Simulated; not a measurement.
# Single-point calculation of MoS$_{2}$

MoS$_{2}$ (slab, 12 atoms in the cell), computed with DFT PBE+D3(BJ), scalar-relativistic, plane waves, PAW, no spin polarisation.

The structure derives from a Materials Project entry. It belongs to a series of runs on one base structure; here: the slab alone at its places under the adsorbate. Figures and captions count atoms from 1; the log counts them from 0 in places.

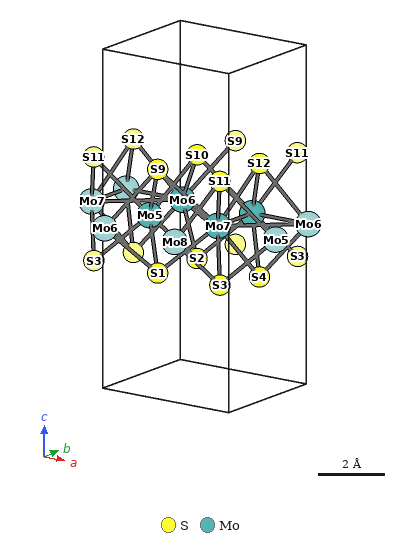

The structure (ball-and-stick view of the cell of the calculation, with the vacuum cut short, seen slightly off an axis; neighbours outside the cell are drawn fainter; atoms are numbered from 1 in the order of the input). Near neighbours in the crystal (not all of them lie inside the picture): S has 3 Mo at 2.37 to 2.55 Å; Mo has 6 S at 2.39 to 2.51 Å; Mo has 2 Mo at 2.81 Å and 6 S at 2.37 to 2.55 Å.

### Input file
```yaml
crystal:
  lattice:
    - [6.3091206239, -5.7e-09, 0.0]
    - [-3.154560307, 5.4638587387, 0.0]
    - [0.0, 0.0, 20.1353250529]
  atoms:
    - { symbol: S, position: [0.3354864314, 0.1645135686, 0.422440072] }
    - { symbol: S, position: [0.3354864314, 0.6709728628, 0.422440072] }
    - { symbol: S, position: [0.8290271372, 0.1645135686, 0.422440072] }
    - { symbol: S, position: [0.8333333333, 0.6666666667, 0.4130201926] }
    - { symbol: Mo, position: [0.1666666667, 0.3333333333, 0.4977856692] }
    - { symbol: Mo, position: [0.1299788669, 0.8149894335, 0.4990973564] }
    - { symbol: Mo, position: [0.6850105665, 0.3700211331, 0.4990973564] }
    - { symbol: Mo, position: [0.6850105665, 0.8149894335, 0.4990973564] }
    - { symbol: S, position: [0.3360249487, 0.1639750513, 0.5822802754] }
    - { symbol: S, position: [0.3360249487, 0.6720498974, 0.5822802754] }
    - { symbol: S, position: [0.8279501026, 0.1639750513, 0.5822802754] }
    - { symbol: S, position: [0.8333333333, 0.6666666667, 0.5878596433] }
basis:
  ecutwfc: 420.0
  fft_grid_basis: typed
kpoints:
  mp_grid: { grid: [6, 6, 1] }
hamiltonian:
  xc: pbe
  dispersion: d3bj
  pseudopotentials: { kind: paw }
scf:
  occupations: { method: gaussian, width: 0.05 }
output:
  forces: true
  eigenvalues: true
  write_density: true
  volumetric_format: npy
efield:
  axis: 3
  dipole_correction: true
  ramp_width: 0.04
```

Command:
```bash
dft run input.yaml --threads 4 --pin off --max-ram 8847MiB --backend cpu --events-out ev --progress --plain --runs-dir out
```

### What the program printed
```
Engine: dft, aarch64-unknown-linux-gnu
Pseudopotentials: kind: paw
Pseudopotential: S, paw, valence charge 6, recommended cutoff 420 eV (normal), S.paw
Pseudopotential: Mo, paw, valence charge 14, recommended cutoff 420 eV (normal), Mo.paw
Functional definition: PBE
  parameter kappa = 0.804
  parameter beta = 0.06672455060314922
  exchange = pbe_x(kappa = kappa, mu = beta*pi^2/3)
  correlation = pbe_c(beta = beta)
Crystal: 12 atoms, lattice volume = 694.108 Å³
Basis set: ecut = 420 eV, 13555 PW (Γ), exchange–correlation on 90×90×270 points (8 copies of the dense FFT grid, shifted against one another)
Bands: 64, of which v1, the nominal top of the filled ones, is band 52 counted from 1 (51 counted from 0)
Symmetry: 6 space group operations
Space group: P3m1 (ITA 156), of the structure as read, at distance tolerance 8.9e-5 Å
k-points: 7 of 36 (time reversal used)
Non-local potential: S, projectors of the file, l = 0: 2, l = 1: 2, l = 2: 2
Non-local potential: Mo, projectors of the file, l = 0: 3, l = 1: 2, l = 2: 2, l = 3: 1
PAW form: soft (Blöchl's): semilocal exchange-correlation on the pseudo side does not see the compensation charge
PAW one-centre angular grid: S, 110 points (default); XC on 64 Gauss nodes
PAW one-centre angular grid: Mo, 590 points (default); XC on 64 Gauss nodes
Initial density: superposition of atomic densities (neutral atoms: chi_scale 0, normalization atom), corrected by the library's trained network
Initial wavefunctions: pseudopotential atomic-orbital guess
Functional: x = pbe(κ = 0.804, μ = 0.2195149727645171), c = pbe(β = 0.06672455060314922)
SCF iter   1: F=—  HF=-27053.242436 eV  |F-HF|=—  |Δ(HF+E_count)|=         —  Δρ=4.68e-3  dr2=2.03e-1  ethr=1.77e-3  p=-0.022 e·Å  D=-5.77e-3 V/Å  ΔV_dip=0.12 eV  dr2_dipole=6.14e-5  V_vac-E_F(+/−)=5.32/5.21 eV  ⟨swp⟩=7.4  Hψ=2068  notcnv=0  defer=2
efield: sawtooth ramp at fractional position 0.9804 (placed from the atoms, in the widest stretch of the axis that holds none; the zero of the levels goes with the place), width 0.0400; the density the first Hamiltonian is built on has a dipole p = -0.022 e·Å; the dipole correction subtracts the counter field D = -5.77e-3 V/Å, which shifts the + side's vacuum level by +0.12 eV against the − side's; the planar-averaged density in the ramp window peaks in size at 1.7e-5 e/Å³
preconditioner: auto → Resta (q_TF=auto, 1.988 Å⁻¹)  ε∞=3.6  [insulator: Δε(μ)=0.265 eV  Ē_g=7.393 eV  σ=0.050 eV  W_gap=1.00  n_scr=78 (ndim 8)  ℏωp=12.0 eV  f_vac=0.656  D(μ)=0.00/eV (n_scr^D=0)  ε∞_Penn≈3.6  vacuum switching on, ρ_ref=4.0e-3 e/Å³]
SCF iter   2: F=—  HF=-27053.261611 eV  |F-HF|=—  |Δ(HF+E_count)|=   1.92e-2  Δρ=4.20e-3  dr2=2.47e-1  ethr=1.95e-4  p=-0.018 e·Å  D=-4.82e-3 V/Å  ΔV_dip=0.10 eV  dr2_dipole=2.38e-3  V_vac-E_F(+/−)=5.44/5.35 eV  ⟨swp⟩=3.1  Hψ=799  notcnv=0  defer=45
SCF iter   3: F=—  HF=-27053.239610 eV  |F-HF|=—  |Δ(HF+E_count)|=   2.20e-2  Δρ=1.95e-3  dr2=2.28e-2  ethr=1.95e-4  p=-0.009 e·Å  D=-2.32e-3 V/Å  ΔV_dip=0.05 eV  dr2_dipole=1.10e-5  V_vac-E_F(+/−)=5.35/5.30 eV  ⟨swp⟩=2.4  Hψ=623  notcnv=0  defer=45
SCF iter   4: F=—  HF=-27053.245712 eV  |F-HF|=—  |Δ(HF+E_count)|=   6.10e-3  Δρ=1.03e-3  dr2=1.37e-2  ethr=2.20e-5  p=-0.003 e·Å  D=-7.73e-4 V/Å  ΔV_dip=0.02 eV  dr2_dipole=1.19e-5  V_vac-E_F(+/−)=5.33/5.31 eV  ⟨swp⟩=2.1  Hψ=606  notcnv=0  defer=45
SCF iter   5: F=—  HF=-27053.245316 eV  |F-HF|=—  |Δ(HF+E_count)|=   3.96e-4  Δρ=2.87e-4  dr2=2.92e-4  ethr=1.32e-5  p=0.000 e·Å  D=1.57e-5 V/Å  ΔV_dip=-0.00 eV  dr2_dipole=2.67e-5  V_vac-E_F(+/−)=5.34/5.34 eV  ⟨swp⟩=2.0  Hψ=563  notcnv=0  defer=45
SCF iter   6: F=—  HF=-27053.245476 eV  |F-HF|=—  |Δ(HF+E_count)|=   1.60e-4  Δρ=1.26e-4  dr2=2.28e-4  ethr=2.81e-7  p=0.003 e·Å  D=8.80e-4 V/Å  ΔV_dip=-0.02 eV  dr2_dipole=2.20e-5  V_vac-E_F(+/−)=5.33/5.35 eV  ⟨swp⟩=3.0  Hψ=752  notcnv=0  defer=45
SCF iter   7: F=—  HF=-27053.245488 eV  |F-HF|=—  |Δ(HF+E_count)|=   1.14e-5  Δρ=4.41e-5  dr2=1.87e-5  ethr=2.19e-7  p=0.003 e·Å  D=8.07e-4 V/Å  ΔV_dip=-0.02 eV  dr2_dipole=1.51e-6  V_vac-E_F(+/−)=5.33/5.35 eV  ⟨swp⟩=2.0  Hψ=517  notcnv=0  defer=45
SCF iter   8: F=—  HF=-27053.245325 eV  |F-HF|=—  |Δ(HF+E_count)|=   1.62e-4  Δρ=1.64e-5  dr2=2.86e-6  ethr=1.80e-8  p=0.004 e·Å  D=1.00e-3 V/Å  ΔV_dip=-0.02 eV  dr2_dipole=5.39e-7  V_vac-E_F(+/−)=5.33/5.35 eV  ⟨swp⟩=2.4  Hψ=752  notcnv=0  defer=45
SCF iter   9: F=—  HF=-27053.245326 eV  |F-HF|=—  |Δ(HF+E_count)|=   5.69e-7  Δρ=6.33e-6  dr2=6.85e-7  ethr=2.75e-9  p=0.004 e·Å  D=1.14e-3 V/Å  ΔV_dip=-0.02 eV  dr2_dipole=1.90e-8  V_vac-E_F(+/−)=5.33/5.35 eV  ⟨swp⟩=2.1  Hψ=727  notcnv=0  defer=45
SCF iter  10: F=—  HF=-27053.245326 eV  |F-HF|=—  |Δ(HF+E_count)|=   6.04e-8  Δρ=2.44e-6  dr2=1.02e-7  ethr=9.62e-11  p=0.004 e·Å  D=1.16e-3 V/Å  ΔV_dip=-0.02 eV  dr2_dipole=4.56e-9  V_vac-E_F(+/−)=5.33/5.35 eV  ⟨swp⟩=11.3  Hψ=2415  notcnv=0
SCF iter  11: F=-27053.245326 eV  HF=-27053.245326 eV  |F-HF|=4.21e-8  |Δ(HF+E_count)|=   3.34e-9  Δρ=1.62e-6  dr2=4.60e-8  ethr=9.62e-11  p=0.004 e·Å  D=1.17e-3 V/Å  ΔV_dip=-0.02 eV  dr2_dipole=1.47e-9  V_vac-E_F(+/−)=5.33/5.35 eV  ⟨swp⟩=4.1  Hψ=1453  notcnv=0
SCF 1 converged in 11 iterations: F = -27053.245326 eV  dr2 = 4.60e-8
  greatest PAW one-centre occupation: 0.998 electrons in one spin orbital (limit 2), on the Mo atom at site 7 (counted from 0), in its partial waves of l = 0
```

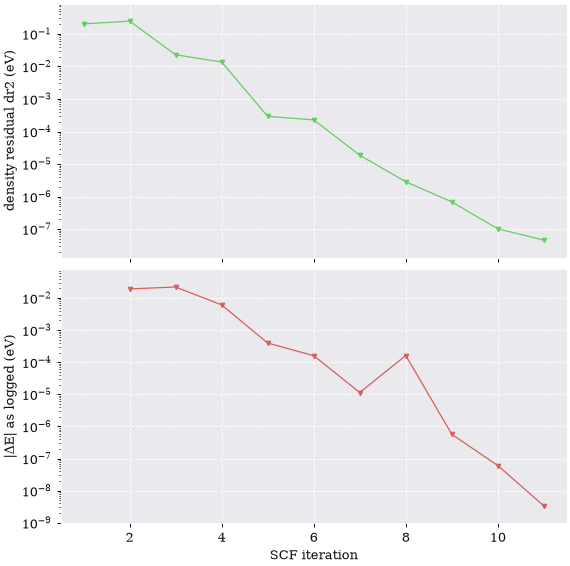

Convergence of the self-consistent field: density residual dr2 and size of the energy change against the SCF iteration. The residual falls almost steadily, with no more than small rises.

```
SCF converged after 11 iterations
Free energy (F): -27053.245326 eV
Harris-Foulkes:  -27053.245326 eV  (|F-HF|=4.21e-8)
Internal energy: -27053.245317 eV  (E = F + TS)
E sigma→0 (E₀):  -27053.245322 eV
Entropy (-TS):   -0.000008 eV (-0.001 meV/atom)
Fermi energy:    -0.355315 eV
Dipole field:    D = 0.001200 V/Å  (p = 0.004604 e·Å, saw-weighted, corrected)
Work function:   Φ+ = 5.3281 eV   Φ− = 5.3522 eV
Levels:          The Fermi level and band energies are counted from a zero that moves with the ramp; work functions are not
--- Per-component energies (eV) ---
  E_band       = -1774.990455
  E_kinetic    = 2610.804675
  E_local      = -64404.454266  (includes V_loc(G=0)·N_el)
  E_nonlocal   = 796.259380
  E_hartree    = 30723.816211
  E_xc         = -1508.621828
  E_vxc        = -1612.684810  (∫ρ·V_xc dr)
  E_paw        = -17605.347514  (= ΣΔE_a)
  E_vpaw       = -612.526545  (= ΣTr[D̂ρ^β])
  E_aug_tail   = 0.000182  (compensation charges beyond the density's cutoff)
  E_efield     = 0.000003  (sawtooth field / dipole correction)
  E_vefield    = 0.000596  (∫n·V_field dr)
  E_ewald      = 22338.063385
  E_disp       = -3.765546  (pairwise vdW)
  E_smearing   = -0.000008  (= −TS)
  E_closure    = -0.000000  (closes the sum)
  Σ components = -27053.245326   (vs F -27053.245326, Δ=0.00e0)
--- Forces (eV/Å), atoms counted from 1 ---
  atom   1  S     -0.15816574     0.09131703     0.36347826
  atom   2  S     -0.00000000    -0.18263406     0.36347826
  atom   3  S      0.15816574     0.09131703     0.36347826
  atom   4  S      0.00000000     0.00000000     0.12044571
  atom   5  Mo     0.00000000     0.00000000     2.06072971
  atom   6  Mo     2.96889831     1.71409424     1.26810769
  atom   7  Mo    -0.00000000    -3.42818848     1.26810769
  atom   8  Mo    -2.96889831     1.71409424     1.26810769
  atom   9  S     -0.36126969     0.20857915    -1.97619745
  atom  10  S     -0.00000000    -0.41715830    -1.97619745
  atom  11  S      0.36126969     0.20857915    -1.97619745
  atom  12  S     -0.00000000    -0.00000000    -1.14729799
  max |Σ_I F_I| component: 4.29e-5 eV/Å
--- Band table (eV; the first three rows and the last of 7) ---
  k-point 0: bands = ["-61.9039", "-61.8214", "-61.7569", "-61.7569", "-36.3055", "-36.1419", "-36.1419", "-35.9895", "-35.9241", "-35.8702", "-35.8702", "-35.8465", "-35.8465", "-35.6868", "-35.6648", "-35.6648", "-14.8597", "-13.7978", "-13.1536", "-12.9718", "-12.9718", "-12.8926", "-12.6014", "-12.6014", "-6.6708", "-6.5807", "-6.5807", "-6.3366", "-5.7989", "-5.7989", "-5.5645", "-4.8555", "-4.8555", "-4.7981", "-3.8217", "-3.7830", "-3.7830", "-3.5007", "-3.1722", "-3.1722", "-2.7926", "-2.7672", "-2.7672", "-1.9262", "-1.9053", "-1.8306", "-1.8306", "-1.6927", "-1.6927", "-1.3537", "-1.3537", "-1.2624", "1.2301", "1.2301", "1.5257", "1.5257", "1.5459", "1.7503", "1.7503", "2.0117", "2.0575", "2.0575", "2.3187", "2.3187"]
  k-point 1: bands = ["-61.9032", "-61.8214", "-61.7576", "-61.7569", "-36.2956", "-36.1292", "-36.1217", "-35.9861", "-35.9258", "-35.8853", "-35.8769", "-35.8484", "-35.8465", "-35.6912", "-35.6818", "-35.6672", "-14.7572", "-13.7506", "-13.1972", "-13.0756", "-12.9751", "-12.9348", "-12.6640", "-12.6006", "-6.4995", "-6.4580", "-6.4099", "-6.1915", "-5.7620", "-5.7220", "-5.4542", "-4.8558", "-4.7605", "-4.6949", "-4.0917", "-3.8521", "-3.5411", "-3.4745", "-3.4264", "-3.1187", "-2.9757", "-2.7447", "-2.6777", "-2.4076", "-2.2240", "-1.9118", "-1.8444", "-1.8215", "-1.7782", "-1.4674", "-1.3680", "-1.1419", "0.8996", "1.0782", "1.3596", "1.5398", "1.5535", "1.6772", "1.7695", "1.9659", "2.0084", "2.2078", "2.2609", "2.4260"]
  k-point 2: bands = ["-61.9018", "-61.8214", "-61.7590", "-61.7569", "-36.2746", "-36.0996", "-36.0674", "-35.9781", "-35.9307", "-35.9271", "-35.8958", "-35.8521", "-35.8466", "-35.7187", "-35.6953", "-35.6753", "-14.4656", "-13.6247", "-13.5376", "-13.1845", "-13.0067", "-12.9819", "-12.7545", "-12.5986", "-6.1741", "-6.1027", "-5.9995", "-5.8312", "-5.6760", "-5.6148", "-5.1246", "-4.8057", "-4.5591", "-4.4977", "-4.3060", "-4.0406", "-4.0065", "-3.5193", "-3.3892", "-3.2538", "-3.1597", "-3.0476", "-2.8120", "-2.5860", "-2.5533", "-2.1841", "-2.0179", "-1.9938", "-1.9770", "-1.6511", "-1.5108", "-0.9205", "0.2119", "0.8002", "1.1073", "1.3602", "1.4154", "1.6200", "1.8760", "1.9433", "2.0368", "2.0729", "2.2217", "2.3456"]
  k-point 6: bands = ["-61.9007", "-61.8213", "-61.7607", "-61.7564", "-36.2569", "-36.0476", "-36.0209", "-35.9710", "-35.9608", "-35.9505", "-35.9341", "-35.8572", "-35.8447", "-35.7185", "-35.7076", "-35.6958", "-13.8794", "-13.7708", "-13.7268", "-13.4655", "-13.2116", "-13.0241", "-12.7495", "-12.4598", "-6.1042", "-5.7176", "-5.7017", "-5.4524", "-5.2546", "-5.0793", "-4.8523", "-4.8213", "-4.5790", "-4.4978", "-4.4399", "-4.2867", "-4.2404", "-3.9540", "-3.8741", "-3.6555", "-3.5617", "-3.1857", "-3.0528", "-2.4516", "-2.2863", "-2.1305", "-2.1284", "-2.0409", "-1.7947", "-1.7549", "-1.6981", "-0.4772", "-0.1716", "0.0184", "0.7072", "1.3070", "1.4581", "1.6043", "1.6245", "1.7136", "1.7407", "1.8266", "1.8433", "2.6355"]
```

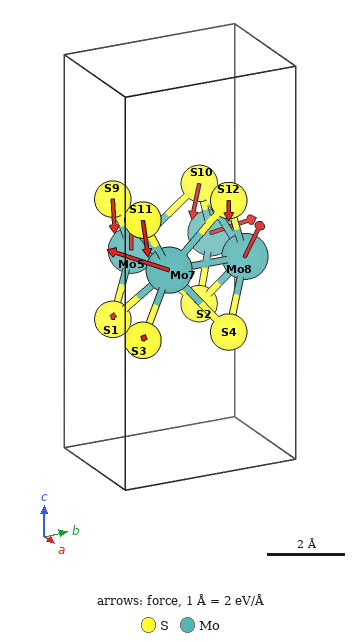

Forces on the atoms as red arrows (ball-and-stick view of the cell of the calculation, with the vacuum cut short, seen slightly off an axis; atoms are numbered from 1 in the order of the input); the smallest are left out. The largest act on Mo6, Mo7, Mo8 (3.66 eV/Å); Mo5 (2.06 eV/Å); S9, S10, S11 (2.02 eV/Å); S12 (1.15 eV/Å). The geometry is not a stationary point of this energy.

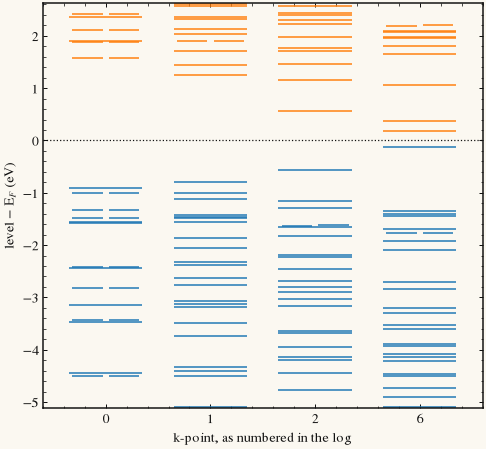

Kohn–Sham levels near the Fermi level (dotted) at the few k-points that the log prints; levels within 0.02 eV of each other stand side by side. Among these points the highest filled and lowest empty levels are 0.31 eV apart; the gap on the full mesh, 0.25 eV, has an edge at a point that isn't printed.

### Summary

```csv
quantity,value
outcome,converged
electrons treated,104
free energy,−27053.2453 eV
"work function, top face",5.33 eV
"work function, bottom face",5.35 eV
Fermi energy,−0.355 eV
gap on the k-point mesh,0.25 eV
work function (upper face),5.33 eV
largest force (length of the vector),3.655 eV/Å
hardware,"4 threads of Arm Neoverse V2, 24 GiB of memory available, shared host"
wall time,7.6 s (CPU time 29 s)
peak memory,1.2 GiB
```
